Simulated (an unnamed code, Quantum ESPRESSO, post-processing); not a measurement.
# Ti2NCl2 MXene, 1 layer: response to a perpendicular field, part 6 of 7

How does Ti2NCl2 MXene, 1 layer respond to a gate-like field without added charge?

Quantum ESPRESSO 7.5; plane-wave DFT, vdW-DF-cx, GBRV ultrasoft pseudopotentials made under PBE; geometry and cross-check by the unnamed code with PAW datasets.

So far. Step 14 (Valence density): The density integrates to 43.000 electrons, as the 43 of the input ask. Step 19 (Cross-check with the unnamed code: field 0.1 V/Å): At 0.1 V/Å the unnamed code's dipole is 0.0338 e Å against 0.0340 from pw.x, under another functional.

### Step 20. Cross-check with the unnamed code: field -0.1 V/Å

Level of this step: plane-wave DFT, PBE, unnamed-code PAW (unnamed code).

input.yaml reads:

```yaml
crystal:
  lattice:
    - [3.2339919555, 0.0, 0.0]
    - [-1.6169959778, 2.8007191891, 0.0]
    - [0.0, 0.0, 22.850666233]
  atoms:
    - { symbol: Cl, position: [0.3333333333, 0.6666666667, 0.381890484] }
    - { symbol: Ti, position: [0.6666666667, 0.3333333333, 0.4555058617] }
    - { symbol: "N", position: [0.0, 0.0, 0.5000000013] }
    - { symbol: Ti, position: [0.3333333333, 0.6666666667, 0.5444941386] }
    - { symbol: Cl, position: [0.6666666667, 0.3333333333, 0.6181095144] }
kpoints:
  mp_grid: { grid: [12, 12, 1] }
hamiltonian:
  xc: pbe
scf:
  occupations: { method: fermi_dirac, width: 0.054 }
  convergence: { dr2_threshold: 1.0e-09 }
efield:
  axis: 3
  dipole_correction: true
  ramp_position: 0.97
  ramp_width: 0.04
  amplitude: -0.1
output:
  write_potential: true
  write_density: true
  volumetric_format: npy
```

Started as:

```console
dft run input.yaml --threads 4 --pin off --max-ram 8192MiB --backend cpu --events-out ev --progress --plain --runs-dir out
```

Numbers of over 12 decimals in the logs are rounded to 6 here.

Log:

```text
[...]
Crystal: 5 atoms, lattice volume = 206.970 Å³
Basis set: ecut = 420 eV, 4109 PW (Γ)
Bands: 27, of which v1, the nominal top of the filled ones, is band 22 counted from 1 (21 counted from 0)
Symmetry: 6 space group operations
k-points: 19 of 144 (time reversal used)
[...]
k-point 0: bands = [... 18 lower, -1.6515, -1.6515, 0.5508, 0.5508, 1.7519, 2.4642, 2.6524, 2.6524, ... 1 higher]
  k-point 1: bands = [... 18 lower, -2.0702, -1.7865, 0.4746, 0.6821, 1.7479, 2.3435, 2.6681, 2.7958, ... 1 higher]
  k-point 2: bands = [... 18 lower, -2.4105, -2.0764, 0.1915, 0.9965, 1.7362, 2.2743, 2.7073, 2.8329, ... 1 higher]
  k-point 18: bands = [... 18 lower, -3.8549, -3.1269, 1.2276, 1.2313, 1.2931, 3.0613, 3.0616, 3.1580, ... 1 higher]
[key lines of the parts left out:]
SCF converged after 11 iterations
Free energy (F): -7550.600558 eV
Fermi energy:    1.296375 eV
Dipole field:    D = -0.029596 V/Å  (p = -0.033851 e·Å, saw-weighted, corrected)
```

Run time: 4.3 s. Hardware: 4 threads of Arm Neoverse V1, shared host; peak memory 0.54 GiB.

Numbers from this step:

```
Fermi energy            : 1.296 eV
dipole along the normal : -0.03385 e·Å
```

### Step 21. Dipole against field, the unnamed code

Dipole along the normal, dipole moment against applied field:

```
applied field (V/Å)  dipole along the normal, dipole moment (e·Å)
            -0.1000                                       -0.0339
             0.0000                                       -9.4e-7
             0.1000                                        0.0338
```

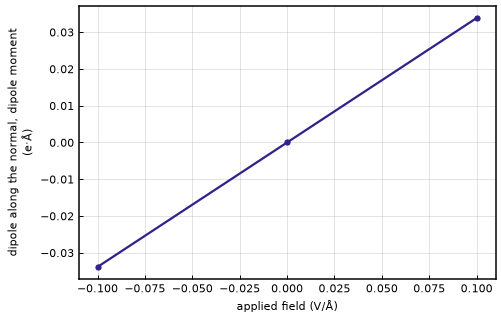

Dipole along the normal, dipole moment, plotted against applied field.

### Step 22. Self-consistent run, with K_POINTS = [8, 8, 1] and conv_thr = 1e-10

How much does a setting matter? One run is repeated with a change.

Level of this step: plane-wave DFT, vdW-DF-cx, GBRV ultrasoft pseudopotentials made under PBE (Quantum ESPRESSO 7.5). input_dft overrides the functional of the files.

f1.w0.in reads:

```
&control
  prefix = 'f1.w0'
  outdir = './out'
  pseudo_dir = './pseudo'
  calculation = 'scf'
  tprnfor = .true.
  tefield = .true.
  dipfield = .true.
/
&system
  ibrav = 0
  nat = 5
  ntyp = 3
  ecutwfc = 40
  ecutrho = 200
  input_dft = 'vdw-df-cx'
  occupations = 'smearing'
  smearing = 'fd'
  degauss = 0.004
  edir = 3
  emaxpos = 0.97
  eopreg = 0.04
  eamp = 0.00194469
/
&electrons
  conv_thr = 1e-10
  mixing_beta = 0.4
  electron_maxstep = 120
  mixing_mode = 'plain'
/
ATOMIC_SPECIES
  Cl  35.4500  cl_pbe_v1.4.uspp.F.UPF
  Ti  47.8670  ti_pbe_v1.4.uspp.F.UPF
  N   14.0070  n_pbe_v1.2.uspp.F.UPF
CELL_PARAMETERS angstrom
  3.23399195550872 0.00000000000000 0.00000000000000
  -1.61699597775436 2.80071918910506 0.00000000000000
  0.00000000000000 0.00000000000000 22.85066623300000
ATOMIC_POSITIONS crystal
  Cl  0.333333333333 0.666666666667 0.381890484017
  Ti  0.666666666667 0.333333333333 0.455505861667
  N   0.000000000000 0.000000000000 0.500000001297
  Ti  0.333333333333 0.666666666667 0.544494138624
  Cl  0.666666666667 0.333333333333 0.618109514396
K_POINTS automatic
  8 8 1 0 0 0
```

Started as:

```console
OMP_NUM_THREADS=1 mpirun -n 4 pw.x -nk 4 -in f1.w0.in > f1.w0.out
```

Log:

```text
[banner, memory and clock lines left out]
Program PWSCF v.7.5 starts
[citation notice left out]

[...]
bravais-lattice index     =            0
     lattice parameter (alat)  =       6.1114  a.u.
     unit-cell volume          =    1396.7027 (a.u.)^3
     number of atoms/cell      =            5
     number of atomic types    =            3
     number of electrons       =        43.00
     number of Kohn-Sham states=           26
     kinetic-energy cutoff     =      40.0000  Ry
     charge density cutoff     =     200.0000  Ry
     scf convergence threshold =      1.0E-10
     mixing beta               =       0.4000
     number of iterations used =            8  plain     mixing
     Exchange-correlation= VDW-DF-CX
                           (   1   4  27   0   1   0   0)

[...]
PseudoPot. # 1 for Cl read from file:
     ./pseudo/cl_pbe_v1.4.uspp.F.UPF
     Pseudo is Ultrasoft + core correction, Zval =  7.0
     Generated by new atomic code, or converted to UPF format
     Using radial grid of  909 points,  6 beta functions with:
                l(1) =   0
                l(2) =   0
                l(3) =   1
                l(4) =   1
                l(5) =   2
                l(6) =   2
     Q(r) pseudized with  8 coefficients,  rinner =    1.300   1.300   1.300
                                                       1.300   1.300

     PseudoPot. # 2 for Ti read from file:
     ./pseudo/ti_pbe_v1.4.uspp.F.UPF
     Pseudo is Ultrasoft + core correction, Zval = 12.0
     Generated by new atomic code, or converted to UPF format
     Using radial grid of  851 points,  6 beta functions with:
                l(1) =   0
                l(2) =   0
                l(3) =   1
                l(4) =   1
                l(5) =   2
                l(6) =   2
     Q(r) pseudized with  6 coefficients,  rinner =    1.000   1.000   1.000
                                                       1.000   1.000

     PseudoPot. # 3 for N  read from file:
     ./pseudo/n_pbe_v1.2.uspp.F.UPF
     Pseudo is Ultrasoft + core correction, Zval =  5.0
     Generated by new atomic code, or converted to UPF format
     Using radial grid of  729 points,  4 beta functions with:
                l(1) =   0
                l(2) =   0
                l(3) =   1
                l(4) =   1
     Q(r) pseudized with  8 coefficients,  rinner =    0.900   0.900   0.900

     atomic species   valence    mass     pseudopotential
     Cl                7.00    35.45000     Cl( 1.00)
     Ti               12.00    47.86700     Ti( 1.00)
     N                 5.00    14.00700     N ( 1.00)

     No symmetry found

[...]
number of k points=    34  Fermi-Dirac smearing, width (Ry)=  0.0040
[...]
Dense  grid:    66753 G-vectors     FFT dimensions: (  27,  27, 200)

     Smooth grid:    47849 G-vectors     FFT dimensions: (  25,  25, 180)

     Check: negative core charge=   -0.000002

     Initial potential from superposition of free atoms

     starting charge      40.9999, renormalised to      43.0000

     negative rho (up, down):  3.797E-02 0.000E+00

     %%%%%%%%%%%%%%%%%%%%%%%%%%%%%%%%%%%%%%%%%%%%%%%%%%%%%%%%%%%%%%%%%%%%%%%%
     %                                                                      %
     % You are using vdW-DF, which was implemented by the Thonhauser group. %
     % possible and the two reviews that describe the various versions:     %
     %                                                                      %
     %                                                                      %
     % If you are calculating stress with vdW-DF, please also cite:         %
     %                                                                      %
     %                                                                      %
     %%%%%%%%%%%%%%%%%%%%%%%%%%%%%%%%%%%%%%%%%%%%%%%%%%%%%%%%%%%%%%%%%%%%%%%%

     %%%%%%%%%%%%%%%%%%%%%%%%%%%%%%%%%%%%%%%%%%%%%%%%%%%%%%%%%%%%%%%%%%%%%%%%
     %                                                                      %
     %  vdW-DF NEWS:                                                        %
     %                                                                      %
     %  * vdW-DF3 is now available. DOI: 10.1021/acs.jctc.0c00471           %
     %    use with input_dft = 'vdW-DF3-opt1' or 'vdW-DF3-opt2'             %
     %                                                                      %
     %  * Unscreened and range-separated hybrid vdW-DF-cx functionals       %
     %    DOI: 10.1063/1.4986522 and 10.1088/1361-648X/ac2ad2               %
     %    use with input_dft = 'vdW-DF-cx0'    and 'vdW-DF-ahcx'            %
     %  * Unscreened and range-separated hybrid vdW-DF2-b86r functionals    %
     %    DOI: 10.1063/1.4986522 and DOI: 10.1103/PhysRevX.12.041003        %
     %    use with input_dft = 'vdW-DF2-br0' and 'vdW-DF2-ahbr'             %
     %                                                                      %
     %%%%%%%%%%%%%%%%%%%%%%%%%%%%%%%%%%%%%%%%%%%%%%%%%%%%%%%%%%%%%%%%%%%%%%%%

     Adding external electric field

     Computed dipole along edir(3) :
        Dipole               -0.0000 Ry au,         -0.0000 Debye
        Dipole field         -0.0000 Ry au,

        E field amplitude [Ha a.u.]:  1.9447E-03
        Potential amp.        0.1612 Ry
        Total length         41.4542 bohr

     Starting wfcs are   32 randomized atomic wfcs

     Self-consistent Calculation

     iteration #  1     ecut=    40.00 Ry     beta= 0.40
     Davidson diagonalization with overlap
     ethr =  1.00E-02,  avg # of iterations =  3.0

     negative rho (up, down):  3.488E-02 0.000E+00

     Adding external electric field

     Computed dipole along edir(3) :
        Dipole                0.8251 Ry au,          2.0972 Debye
        Dipole field          0.0074 Ry au,

        E field amplitude [Ha a.u.]:  1.9447E-03
        Potential amp.       -0.4543 Ry
        Total length         41.4542 bohr

     total energy              =    -321.10281462 Ry
     estimated scf accuracy    <       8.95080826 Ry

     iteration #  2     ecut=    40.00 Ry     beta= 0.40
[...]
negative rho (up, down):  3.204E-02 0.000E+00

[...]
Dipole               -3.6526 Ry au,         -9.2840 Debye
[...]
E field amplitude [Ha a.u.]:  1.9447E-03
[...]
total energy              =    -309.71262675 Ry
     estimated scf accuracy    <     297.94911928 Ry

     iteration #  3     ecut=    40.00 Ry     beta= 0.40
[...]
negative rho (up, down):  3.214E-02 0.000E+00

[...]
Dipole               -0.3710 Ry au,         -0.9430 Debye
[...]
E field amplitude [Ha a.u.]:  1.9447E-03
[...]
total energy              =    -316.10038133 Ry
     estimated scf accuracy    <     196.14688562 Ry

     iteration #  4     ecut=    40.00 Ry     beta= 0.40
[...]
negative rho (up, down):  3.303E-02 0.000E+00

[...]
Dipole               -0.0728 Ry au,         -0.1851 Debye
[...]
E field amplitude [Ha a.u.]:  1.9447E-03
[...]
total energy              =    -325.55215125 Ry
     estimated scf accuracy    <       2.88974209 Ry

     iteration #  5     ecut=    40.00 Ry     beta= 0.40
[...]
negative rho (up, down):  3.323E-02 0.000E+00

[...]
Dipole               -0.2295 Ry au,         -0.5832 Debye
[...]
E field amplitude [Ha a.u.]:  1.9447E-03
[...]
total energy              =    -325.71501817 Ry
     estimated scf accuracy    <       2.03032135 Ry

     iteration #  6     ecut=    40.00 Ry     beta= 0.40
[...]
negative rho (up, down):  3.329E-02 0.000E+00

[...]
Dipole               -0.2779 Ry au,         -0.7063 Debye
[...]
E field amplitude [Ha a.u.]:  1.9447E-03
[...]
total energy              =    -325.73279373 Ry
     estimated scf accuracy    <       0.26588938 Ry

[...]
iteration # 34     ecut=    40.00 Ry     beta= 0.40
[...]
negative rho (up, down):  3.499E-02 0.000E+00

[...]
Dipole                0.0643 Ry au,          0.1634 Debye
[...]
E field amplitude [Ha a.u.]:  1.9447E-03
[...]
total energy              =    -325.70570207 Ry
     estimated scf accuracy    <          3.0E-09 Ry

     iteration # 35     ecut=    40.00 Ry     beta= 0.40
[...]
negative rho (up, down):  3.499E-02 0.000E+00

[...]
Dipole                0.0643 Ry au,          0.1634 Debye
[...]
E field amplitude [Ha a.u.]:  1.9447E-03
[...]
total energy              =    -325.70570209 Ry
     estimated scf accuracy    <          1.5E-09 Ry

     iteration # 36     ecut=    40.00 Ry     beta= 0.40
[...]
negative rho (up, down):  3.499E-02 0.000E+00

[...]
Dipole                0.0643 Ry au,          0.1633 Debye
[...]
E field amplitude [Ha a.u.]:  1.9447E-03
[...]
total energy              =    -325.70570207 Ry
     estimated scf accuracy    <          1.1E-10 Ry

     iteration # 37     ecut=    40.00 Ry     beta= 0.40
[...]
negative rho (up, down):  3.499E-02 0.000E+00

[...]
Dipole                0.0643 Ry au,          0.1634 Debye
[...]
E field amplitude [Ha a.u.]:  1.9447E-03
[...]
End of self-consistent calculation

          k = 0.0000 0.0000 0.0000 (  5967 PWs)   bands (ev):

   -56.3781 -56.2577 -32.9676 -32.5662 -32.5662 -32.4986 -32.4549 -32.4549
   -16.3320 -16.1480 -14.3491  -6.0947  -4.5113  -4.2970  -4.2970  -2.9035
    -2.2271  -2.2271  -1.6804  -1.6804   0.4801   0.4801   1.6907   2.4156
     2.6070   2.6071

          k = 0.0000 0.1443 0.0000 (  5955 PWs)   bands (ev):

   -56.3702 -56.2579 -32.9567 -32.6359 -32.5839 -32.4862 -32.4681 -32.4533
   -16.1854 -16.0344 -14.3104  -5.8596  -5.0099  -4.2186  -3.7673  -3.2400
    -2.5798  -2.5332  -2.3524  -1.9564   0.2893   0.7569   1.6822   2.2301
     2.6395   2.7505

[...]
the Fermi energy is     1.2591 ev

!    total energy              =    -325.70570207 Ry
     estimated scf accuracy    <          2.4E-11 Ry
     smearing contrib. (-TS)   =      -0.00072598 Ry
     internal energy E=F+TS    =    -325.70497609 Ry

     The total energy is F=E-TS. E is the sum of the following terms:
     one-electron contribution =   -2851.64683345 Ry
     hartree contribution      =    1428.03659347 Ry
     xc contribution           =     -60.43729854 Ry
     ewald contribution        =    1158.34277529 Ry
     electric field correction =      -0.00021286 Ry

     convergence has been achieved in  37 iterations

     negative rho (up, down):  3.499E-02 0.000E+00

     Forces acting on atoms (cartesian axes, Ry/au):

     atom    1 type  1   force =     0.00000000   -0.00000000    0.00839653
     atom    2 type  2   force =     0.00000001   -0.00000001    0.00190684
     atom    3 type  3   force =     0.00000000   -0.00000000   -0.00025324
     atom    4 type  2   force =    -0.00000001    0.00000001   -0.00044882
     atom    5 type  1   force =    -0.00000000   -0.00000000   -0.00960132

     Total force =     0.012907     Total SCF correction =     0.000027

[...]
```

The changed values were drawn from a wide range, not chosen for quality; the comparison shows what they did here together.

Beside the run it was changed from:

```
                     quantity   this run  unchanged run  difference
dipole along the normal (e·Å)    0.03402        0.03402           0
             free energy (eV)  -4431.452      -4431.435      -0.017
               SCF iterations         37             12
```

The free energy moves by -3.4 meV an atom.

This run starts from superposed atoms, the unchanged one from a saved density, so their iteration counts don't compare.

The physical values in this table stay within 0.05 %.

[end of part 6 of 7]

[Logs are printed without paths, hosts, clocks, repeated set-up lines and the standing remarks that a program may print on its own settings, such as how far it seeks lower states.]

[Hosts, paths, dates, database ids (printed as entryN), source tags and the programs' standing remarks are cut or masked in the printed files.]

[Maps of the electrostatic potential energy from the unnamed code leave out the sawtooth potential of an applied field or a dipole correction, so their vacuum need not be flat; planar profiles and work functions include it.]
